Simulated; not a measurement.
**GeH4SSi: Born-Oppenheimer dynamics**

What does GeH4SSi do in its first 100 fs with a Nosé-Hoover thermostat, with the temperature set to 1000 K?

Method: r2SCAN/6-31G*; program: unnamed code, Gaussian basis.

## (1) The relaxed structure

The structure was relaxed beforehand with PBE0-D4 in a triple-zeta def2 set.

SMILES `[SiH2]1[S][GeH2]1`, 7 atoms, charge 0, spin multiplicity 1.

Atoms are counted from 1 here; the program's logs count them from 0.

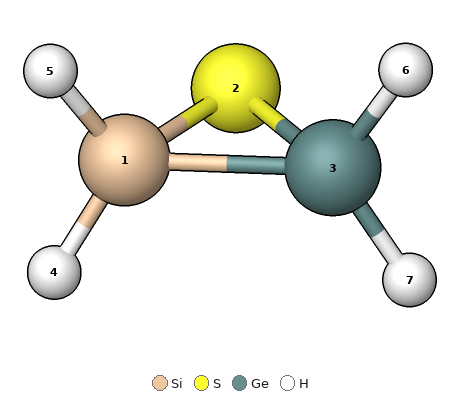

The structure; silicon light orange, sulfur yellow, germanium teal, hydrogen white; atoms are numbered from 1 in the order of the file.

## (2) The run

in.yaml reads:

```yaml
crystal:
  periodic: [false, false, false]
  atoms:
    - {symbol: Si, position_ang: [-0.978815, -0.261231, -0.557605]}
    - {symbol: S, position_ang: [-0.207163, 1.704049, -0.281767]}
    - {symbol: Ge, position_ang: [1.004170, -0.026319, 0.572740]}
    - {symbol: H, position_ang: [-0.997132, -0.782972, -1.944380]}
    - {symbol: H, position_ang: [-2.224901, -0.597802, 0.170173]}
    - {symbol: H, position_ang: [1.093167, 0.044768, 2.099647]}
    - {symbol: H, position_ang: [2.371977, -0.148393, -0.104509]}
basis:
  gaussian: {orbitals: "6-31G*"}
hamiltonian: {xc: {name: r2SCAN}}
md: {timestep: 2 fs, n_steps: 50, ensemble: nvt_nose_hoover, temperature: 1000, initial_velocities: maxwell_boltzmann, seed: 373}
```

Started as:

```console
> dft run in.yaml --threads 2 --pin off --events-out ev --progress --plain --max-ram 4352MiB
```

The log of the run (excerpt; [...] marks lines left out):

```text
Functional definition: r2SCAN
  name "r2SCAN"
  cite "Furness, Kaplan, Ning, Perdew & Sun, J. Phys. Chem. Lett. 11, 8208 (2020) doi:10.1021/acs.jpclett.0c02405"
  cite "Furness, Kaplan, Ning, Perdew & Sun, J. Phys. Chem. Lett. 11, 9248 (2020) doi:10.1021/acs.jpclett.0c03077"
  parent r2scan
[...]
955 factors; their error is unknown
[...]
mean field -75286.42703517 eV, -2766.7251625692 hartree, gradient 5.6e-6 eV, S^2 0.000000; 0 other end points of the search recorded, 0 dependent functions left out
[...]
reference -75286.42704661 eV, -2766.7251629897 hartree; 33, 33 occupied and 48, 48 virtual orbitals, 955 factors
md step     0: t =     0.00 fs  T =  1000.0 K  F+E_penalty+E_count = -75286.42703517 eV  E_kin = 0.646300 eV  conserved = -75285.78073517 eV  (28 SCF iters)
[...]
md step    12: t =    24.00 fs  T =   319.9 K  F+E_penalty+E_count = -75285.96452138 eV  E_kin = 0.206742 eV  conserved = -75285.76378439 eV  (30 SCF iters)
[...]
md step    24: t =    48.00 fs  T =   393.1 K  F+E_penalty+E_count = -75285.98032475 eV  E_kin = 0.254029 eV  conserved = -75285.76676604 eV  (31 SCF iters)
[...]
md step    36: t =    72.00 fs  T =   614.2 K  F+E_penalty+E_count = -75286.07763415 eV  E_kin = 0.396926 eV  conserved = -75285.77415538 eV  (29 SCF iters)
[...]
md step    48: t =    96.00 fs  T =   953.1 K  F+E_penalty+E_count = -75286.21146505 eV  E_kin = 0.615969 eV  conserved = -75285.76742159 eV  (30 SCF iters)
[...]
md step    49: t =    98.00 fs  T =  1001.5 K  F+E_penalty+E_count = -75286.23056371 eV  E_kin = 0.647288 eV  conserved = -75285.76772565 eV  (30 SCF iters)
[...]
md step    50: t =   100.00 fs  T =  1017.4 K  F+E_penalty+E_count = -75286.23234967 eV  E_kin = 0.657568 eV  conserved = -75285.77210448 eV  (27 SCF iters)
Total energy: -75286.23236111 eV, -2766.7180084296 hartree
Atom 0 at    -0.950110    -0.271351    -0.535602 Å, force    -0.779913    -0.319469     0.120226 eV/Å
Atom 1 at    -0.215336     1.749788    -0.289672 Å, force     0.126156    -0.446471     0.161881 eV/Å
Atom 2 at     0.994632    -0.035828     0.565526 Å, force     0.427157    -0.005676     1.166667 eV/Å
Atom 3 at    -0.880556    -0.758106    -1.947243 Å, force    -0.246970    -0.037503     0.195433 eV/Å
Atom 4 at    -2.106865    -0.806065     0.313072 Å, force     0.315089     0.442584    -0.643768 eV/Å
Atom 5 at     1.081991     0.007005     2.169979 Å, force     0.014849     0.037318    -1.081929 eV/Å
Atom 6 at     2.295960    -0.414880    -0.156700 Å, force     0.143633     0.329217     0.081489 eV/Å
Dipole moment:     0.049224    -0.442633     0.049425 e Å
```

It took 2.8 min on 2 threads of Arm Neoverse V1, shared host.

## (3) Frames and traces

One row in 4; energies are counted from the first frame:

| time (fs) | T (K) | potential (meV) | conserved (meV) | Si1–Ge3 (Å) |
| --- | --- | --- | --- | --- |
| 0.0 | 1000 | 0.0 | 0.00 | 2.295 |
| 8.0 | 409 | 395.4 | 13.35 | 2.251 |
| 16.0 | 334 | 443.1 | 10.71 | 2.230 |
| 24.0 | 320 | 462.5 | 16.95 | 2.222 |
| 32.0 | 564 | 315.0 | 19.62 | 2.237 |
| 40.0 | 690 | 242.4 | 14.92 | 2.267 |
| 48.0 | 393 | 446.7 | 13.97 | 2.328 |
| 56.0 | 422 | 437.4 | 13.05 | 2.390 |
| 64.0 | 693 | 273.6 | 5.37 | 2.440 |
| 72.0 | 614 | 349.4 | 6.58 | 2.449 |
| 80.0 | 490 | 456.7 | 11.24 | 2.418 |
| 88.0 | 480 | 483.9 | 11.69 | 2.359 |
| 96.0 | 953 | 215.6 | 13.31 | 2.285 |

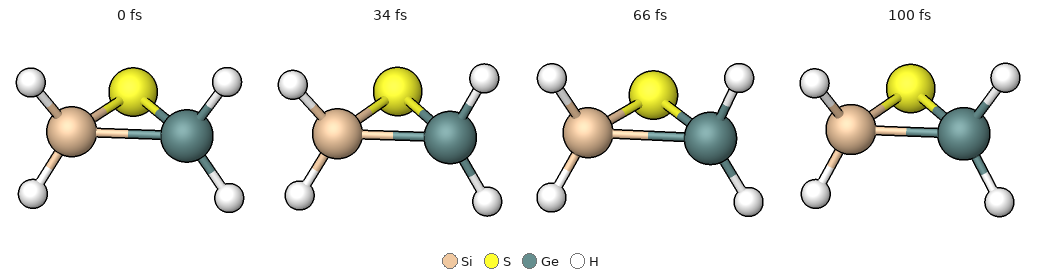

Four frames; sticks are those of the first frame.

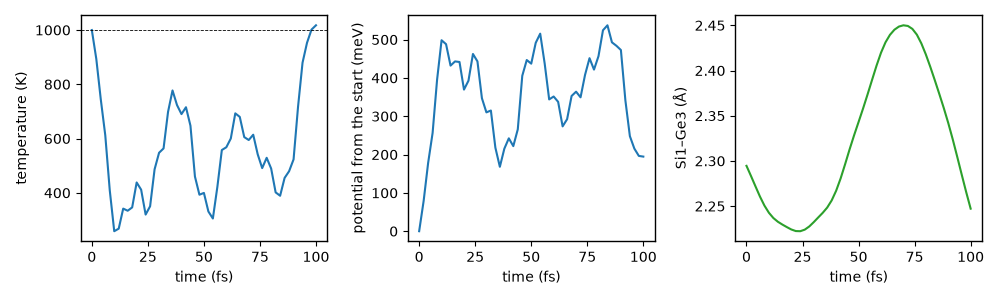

Temperature (the set value dashed), potential energy and the bond that swings most.

Positions (Å) and forces (eV/Å) at 100.0 fs:

```xyz
7

Si   -0.950   -0.271   -0.536   -0.780   -0.319    0.120
S    -0.215    1.750   -0.290    0.126   -0.446    0.162
Ge    0.995   -0.036    0.566    0.427   -0.006    1.167
H    -0.881   -0.758   -1.947   -0.247   -0.038    0.195
H    -2.107   -0.806    0.313    0.315    0.443   -0.644
H     1.082    0.007    2.170    0.015    0.037   -1.082
H     2.296   -0.415   -0.157    0.144    0.329    0.081
```

## (4) Results

| quantity | value |
| --- | --- |
| length | 50 steps of 2.0 fs |
| temperature, first and last frame | 1000, 1017 K |
| temperature, second half | mean 586 K, from 305 to 1017 K |
| swing of the potential | 537 meV |
| largest change of the conserved energy | 22.59 meV |
| range of Si1–Ge3 | 2.222 to 2.450 Å |

In words: The temperature starts at 1000 K and ranges from 259 to 1017 K; in so small a system it swings widely. The conserved energy moves by 22.59 meV, 4.2 % of the potential's swing. Si1–Ge3 swings most, by 0.23 Å; no bond breaks. A run of 100 fs gives no averages.
